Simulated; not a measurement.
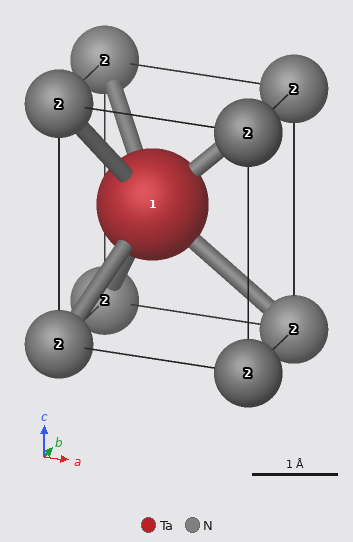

Fig. 1: The input geometry (ball-and-stick view of the cell of the calculation, seen slightly off an axis; atoms are numbered from 1 in the order of the input). An atom can appear more than once, as a periodic image. Near neighbours in the periodic cell (some may lie outside the picture): Ta has 6 N at 2.23 Å and 8 Ta at 2.88 to 2.94 Å; N has 6 Ta at 2.23 Å.

**Geometry relaxation, with input and output: TaN (part 1 of 2)**

The run: geometry relaxation of TaN (P-6m2, 2 atoms in the cell). Method and program: DFT PBE, scalar-relativistic, plane waves, PAW, spin-polarised.

The structure derives from an entry of the Crystallography Open Database. Figures and captions count atoms from 1; the log counts them from 0 in places.

## Input file
```yaml
crystal:
  lattice:
    - [2.9380011098, -1.0e-10, 0.0]
    - [-1.4690005549, 2.5443835975, 0.0]
    - [0.0, 0.0, 2.8830022093]
  atoms:
    - { symbol: Ta, position: [0.3333333333, 0.6666666667, 0.5], spin: 0.05 }
    - { symbol: "N", position: [0.0, 0.0, 0.0] }
basis:
  ecutwfc: 420
  ecutrho_ratio: 4
kpoints:
  mp_grid: { grid: [10, 10, 8] }
hamiltonian:
  xc: pbe
scf:
  occupations: { method: gaussian, width: 0.05 }
  lower_state_search: "off"
output:
  forces: true
  stress: true
  eigenvalues: true
  populations: true
magnetization:
  spin_polarized: true
relax:
  f_tol: 0.015
  max_steps: 40
  cell: { stress_tol: 0.15, fix: [volume] }
checkpoint:
  read: start.run
  write: ck
  compress: false
  write_wavefunctions: false
  write_every: 100000
```

Launch command:
```bash
dft run input.yaml --threads 4 --pin off --max-ram 8192MiB --backend cpu --events-out ev --progress --plain --runs-dir out
```

## Log
```
Warning: checkpoint.read: spin seed differs: saved 3a86ac3deae6…, current 3af5e6871fa9…; the loaded state replaces the seed-built initial guess (but the starting_ns of a DFT+U solve that opens without the state's occupation matrices), so the run may converge into the producing seed's basin, or, where the symmetry group that follows from this deck's starting moments and starting_ns does not hold the saved magnetisation, lose that magnetisation at its first build. Where atoms have moved since the state was saved, this difference can also decide whether moments are moved with them. A self-consistent run of this deck without the state starts from its starting moments and, under a DFT+U term, its starting_ns
Engine: dft, aarch64-unknown-linux-gnu
Pseudopotentials: kind: paw
Pseudopotential: Ta, paw, valence charge 13, recommended cutoff 420 eV (normal), Ta.paw
Pseudopotential: N, paw, valence charge 5, recommended cutoff 420 eV (normal), N.paw
Functional definition: PBE
  parameter kappa = 0.804
  parameter beta = 0.06672455060314922
  exchange = pbe_x(kappa = kappa, mu = beta*pi^2/3)
  correlation = pbe_c(beta = beta)
Crystal: 2 atoms, lattice volume = 21.552 Å³
Basis set: ecut = 420 eV, 405 PW (Γ), exchange–correlation on 40×40×40 points (8 copies of the dense FFT grid, shifted against one another)
Bands: 14, of which v1, the nominal top of the filled ones, is band 9 counted from 1 (8 counted from 0)
Symmetry: 12 space group operations
Space group: P-6m2 (ITA 187), of the structure as read, at distance tolerance 2.8e-5 Å
Magnetic group: BNS 187.209 (UNI 1439), of the structure as read, at distance tolerance 2.8e-5 Å
k-points: 70 of 800 (time reversal used)
Non-local potential: Ta, projectors of the file, l = 0: 3, l = 1: 2, l = 2: 2, l = 3: 1
Non-local potential: N, projectors of the file, l = 0: 2, l = 1: 2, l = 2: 1
PAW form: soft (Blöchl's): semilocal exchange-correlation on the pseudo side does not see the compensation charge
PAW one-centre angular grid: Ta, 590 points (default); XC on 64 Gauss nodes
PAW one-centre angular grid: N, 110 points (default); XC on 64 Gauss nodes
Initial density: read from a saved state, or passed on in memory by an earlier SCF of this step, an earlier step, the calling program or the single point that the run made first
Stability of the state it starts from, as read at its close in the collinear treatment: not read negative (Ritz values of 1 − χ₀K, real part plus size of imaginary part, from 0.66 to 0.71, by its mixing steps under the symmetry group of the SCF that read it); its run was given moments
Starting moments: Σ|m| = 0.05 μB on 1 of 2 sites; this step starts from the density that it was given
Initial wavefunctions: pseudopotential atomic-orbital guess
Functional: x = pbe(κ = 0.804, μ = 0.2195149727645171), c = pbe(β = 0.06672455060314922)
iter 1 solved again at ethr=7.42e-8 eV; its pass at ethr=3.10e-3 eV (dr2=1.33e-5 eV) is discarded
SCF iter   1: F=—  HF=-10318.524842 eV  |F-HF|=—  |Δ(HF+E_count)|=         —  Δρ=3.70e-7 (↑2.73e-7 ↓3.70e-7)  dr2=8.36e-11  dr2_m=3.20e-12  M=-0.000 μB ∫|m|=0.000 μB  β_m=0.30  ethr=7.42e-8  ⟨swp⟩=3.4  Hψ=15796  notcnv=0
eigensolver tolerance schedule: the retry pair's looser diagonalisation over-reported the residual by 159649.64 of it (diagonalisation noise at an unbounded share of the residual, at the tolerance the schedule requests for it); recorded, not acted on — ethr = c·dr2/N_el stays at c = 1.0e-1
preconditioner: auto → none  [insulator: Δε(μ)=0.153 eV  Ē_g=11.979 eV  σ=0.050 eV  W_gap=0.75  n_scr=8 (ndim 8)  ℏωp=25.3 eV  f_vac=0.000  D(μ)=0.09/eV (n_scr^D=0)  ε∞_Penn≈5.5]
SCF iter   2: F=-10318.524842 eV  HF=-10318.524842 eV  |F-HF|=6.55e-11  |Δ(HF+E_count)|=   9.10e-9  Δρ=3.44e-7 (↑3.44e-7 ↓2.64e-7)  dr2=8.18e-11  dr2_m=2.00e-12  M=-0.000 μB ∫|m|=0.000 μB  ethr=1.00e-12  ⟨swp⟩=5.6  Hψ=7539  notcnv=0
WARN: the starting moments were not kept: the SCF closed with an absolute magnetisation of 1.1e-6 μB, where they sum to 0.05 μB in size (1 site). That is at most 0.1 of that sum. Measured as dr2_m measures the in/out step, that magnetisation stands 3.7e-13 eV from none, at or under the dr2_threshold of 1.0e-7 eV: it is no larger than a step whose dr2_m would equal this threshold. The system may hold no moment; this SCF shows only that its start led to no more than that. This SCF took its magnetisation from a saved state (the deck's checkpoint.read, a session's seed or a resume), or from the single point or search that the run made first, and not from the starting moments. Where the run's atoms have moved since that state, how it is taken is a key of its own (checkpoint.density_extrapolation: follow_atoms, where typed, takes the whole of its magnetisation to them with its atoms, but for some exceptions; the density_extrapolation keyword of a session's seed is the same key). To be rid of a resumed run's state, run its deck in a fresh run directory. To be rid of the state of a single point that the run made first, give starting moments in the input or, where a deck that gives them still makes one, type scf.lower_state_search: off. To try another start, run it without that state.
SCF 1 converged in 2 iterations: F = -10318.524842 eV  dr2 = 8.18e-11
  greatest PAW one-centre occupation: 0.999 electrons in one spin orbital (limit 2), on the Ta atom at site 0 (counted from 0), in its partial waves of l = 0
relax step   1: F+E_penalty+E_count = -10318.52484209 eV  Δ(F+E_penalty+E_count) = +0.000e0 eV  max|allowed force component| = 3.701e-17 eV/Å  Δτ_max = 0.0000 Å  P = +4.693 GPa  Ω = 21.552 Å³  fix = [volume]  reactions: volume +4.693 GPa  (2 SCF iters, dr2 threshold 1.00e-7 eV, accepted)
Initial density: handed on by an earlier stage of this run
Initial wavefunctions: those handed on with the density
iter 1 solved again at ethr=5.62e-7 eV; its pass at ethr=3.10e-3 eV (dr2=1.01e-4 eV) is discarded
SCF iter   1: F=—  HF=-10318.524512 eV  |F-HF|=—  |Δ(HF+E_count)|=         —  Δρ=4.39e-4 (↑4.29e-4 ↓4.39e-4)  dr2=1.52e-4  dr2_m=1.04e-8  M=0.000 μB ∫|m|=0.000 μB  β_m=0.30  ethr=5.62e-7  ⟨swp⟩=2.1  Hψ=12002  notcnv=0
preconditioner: auto → none  [insulator: Δε(μ)=0.164 eV  Ē_g=11.969 eV  σ=0.050 eV  W_gap=0.75  n_scr=8 (ndim 8)  ℏωp=25.3 eV  f_vac=0.000  D(μ)=0.09/eV (n_scr^D=0)  ε∞_Penn≈5.5]
SCF iter   2: F=—  HF=-10318.524471 eV  |F-HF|=—  |Δ(HF+E_count)|=   4.12e-5  Δρ=2.57e-4 (↑2.51e-4 ↓2.57e-4)  dr2=4.42e-5  dr2_m=5.68e-9  M=0.000 μB ∫|m|=0.000 μB  β_m=0.47  ethr=5.62e-7  ⟨swp⟩=1.2  Hψ=2043  notcnv=0
SCF iter   3: F=—  HF=-10318.524456 eV  |F-HF|=—  |Δ(HF+E_count)|=   1.45e-5  Δρ=7.09e-5 (↑7.02e-5 ↓7.09e-5)  dr2=3.38e-6  dr2_m=7.70e-10  M=0.000 μB ∫|m|=0.000 μB  β_m=0.40  ethr=2.46e-7  ⟨swp⟩=2.5  Hψ=3072  notcnv=0
iter 4 did not close the SCF: its close was put off for a magnetic moment that had not settled (scf_convergence_deferred on its scf_iter line)
SCF iter   4: F=-10318.524455 eV  HF=-10318.524455 eV  |F-HF|=1.33e-7  |Δ(HF+E_count)|=   6.16e-7  Δρ=2.98e-5 (↑2.94e-5 ↓2.98e-5)  dr2=1.94e-7  dr2_m=4.20e-10  M=0.000 μB ∫|m|=0.000 μB  β_m=0.56  ethr=1.11e-9  ⟨swp⟩=3.3  Hψ=7396  notcnv=0
SCF iter   5: F=-10318.524455 eV  HF=-10318.524456 eV  |F-HF|=9.79e-9  |Δ(HF+E_count)|=   1.53e-7  Δρ=5.27e-6 (↑5.27e-6 ↓5.00e-6)  dr2=2.03e-8  dr2_m=2.20e-11  M=0.000 μB ∫|m|=0.000 μB  ethr=1.08e-9  ⟨swp⟩=2.1  Hψ=6349  notcnv=0
the starting moments were not kept: the SCF closed with an absolute magnetisation of 2.5e-6 μB, where they sum to 0.05 μB in size (1 site). That is at most 0.1 of that sum. Measured as dr2_m measures the in/out step, that magnetisation stands 1.5e-12 eV from none, at or under the dr2_threshold of 2.0e-7 eV: it is no larger than a step whose dr2_m would equal this threshold.
SCF 2 converged in 5 iterations: F = -10318.524455 eV  dr2 = 2.03e-8
relax step   2: F+E_penalty+E_count = -10318.52445550 eV  Δ(F+E_penalty+E_count) = +3.866e-4 eV  max|allowed force component| = 1.850e-17 eV/Å  Δτ_max = 0.0000 Å  P = +4.538 GPa  Ω = 21.552 Å³  energy of the carried Pulay correction = +7.925e-6 eV  fix = [volume]  (5 SCF iters, dr2 threshold 2.00e-7 eV, rejected (line search))
iter 1 solved again at ethr=2.61e-7 eV; its pass at ethr=3.10e-3 eV (dr2=4.69e-5 eV) is discarded
SCF iter   1: F=—  HF=-10318.524977 eV  |F-HF|=—  |Δ(HF+E_count)|=         —  Δρ=3.01e-4 (↑2.95e-4 ↓3.01e-4)  dr2=7.29e-5  dr2_m=4.30e-9  M=-0.000 μB ∫|m|=0.000 μB  β_m=0.30  ethr=2.61e-7  ⟨swp⟩=2.1  Hψ=11800  notcnv=0
preconditioner: auto → none  [insulator: Δε(μ)=0.154 eV  Ē_g=11.976 eV  σ=0.050 eV  W_gap=0.75  n_scr=8 (ndim 8)  ℏωp=25.3 eV  f_vac=0.000  D(μ)=0.09/eV (n_scr^D=0)  ε∞_Penn≈5.5]
SCF iter   2: F=—  HF=-10318.524957 eV  |F-HF|=—  |Δ(HF+E_count)|=   2.01e-5  Δρ=1.76e-4 (↑1.72e-4 ↓1.76e-4)  dr2=2.12e-5  dr2_m=2.32e-9  M=-0.000 μB ∫|m|=0.000 μB  β_m=0.47  ethr=2.61e-7  ⟨swp⟩=1.4  Hψ=2170  notcnv=0
SCF iter   3: F=—  HF=-10318.524950 eV  |F-HF|=—  |Δ(HF+E_count)|=   7.50e-6  Δρ=4.60e-5 (↑4.55e-5 ↓4.60e-5)  dr2=1.40e-6  dr2_m=3.18e-10  M=-0.000 μB ∫|m|=0.000 μB  β_m=0.40  ethr=1.18e-7  ⟨swp⟩=2.4  Hψ=2992  notcnv=0
SCF iter   4: F=—  HF=-10318.524951 eV  |F-HF|=—  |Δ(HF+E_count)|=   1.55e-6  Δρ=1.97e-5 (↑1.95e-5 ↓1.97e-5)  dr2=8.60e-8  dr2_m=1.76e-10  M=-0.000 μB ∫|m|=0.000 μB  β_m=0.55  ethr=7.76e-9  ⟨swp⟩=2.2  Hψ=2449  notcnv=0
SCF iter   5: F=—  HF=-10318.524951 eV  |F-HF|=—  |Δ(HF+E_count)|=   6.34e-8  Δρ=3.41e-6 (↑3.41e-6 ↓3.24e-6)  dr2=7.00e-9  dr2_m=1.01e-11  M=-0.000 μB ∫|m|=0.000 μB  β_m=0.57  ethr=4.78e-10  ⟨swp⟩=2.2  Hψ=2652  notcnv=0
SCF iter   6: F=-10318.524951 eV  HF=-10318.524951 eV  |F-HF|=1.27e-11  |Δ(HF+E_count)|=   1.59e-9  Δρ=6.07e-7 (↑6.07e-7 ↓5.95e-7)  dr2=1.51e-10  dr2_m=1.28e-12  M=-0.000 μB ∫|m|=0.000 μB  ethr=1.00e-12  ⟨swp⟩=3.0  Hψ=7668  notcnv=0
the starting moments were not kept: the SCF closed with an absolute magnetisation of 6.8e-7 μB, where they sum to 0.05 μB in size (1 site). That is at most 0.1 of that sum. Measured as dr2_m measures the in/out step, that magnetisation stands 1.1e-13 eV from none, at or under the dr2_threshold of 1.8e-10 eV: it is no larger than a step whose dr2_m would equal this threshold.
SCF 3 converged in 6 iterations: F = -10318.524951 eV  dr2 = 1.51e-10
relax step   3: F+E_penalty+E_count = -10318.52495123 eV  Δ(F+E_penalty+E_count) = -1.091e-4 eV  max|allowed force component| = 7.401e-17 eV/Å  Δτ_max = 0.0000 Å  P = +4.643 GPa  Ω = 21.552 Å³  energy of the carried Pulay correction = +2.504e-6 eV  fix = [volume]  reactions: volume +4.643 GPa  (6 SCF iters, accepted)
Initial wavefunctions: pseudopotential atomic-orbital guess (no wavefunctions were taken with the density)
iter 1 solved again at ethr=7.86e-8 eV; its pass at ethr=3.10e-3 eV (dr2=1.42e-5 eV) is discarded
```

Cost: the PBE fixed-volume relaxation behind this (2 atoms in its input) took 4.9 s of wall time on 4 threads of Arm Neoverse V2, with a peak memory of 0.32 GiB. The host was shared, so the time is rough. The program was a development build.
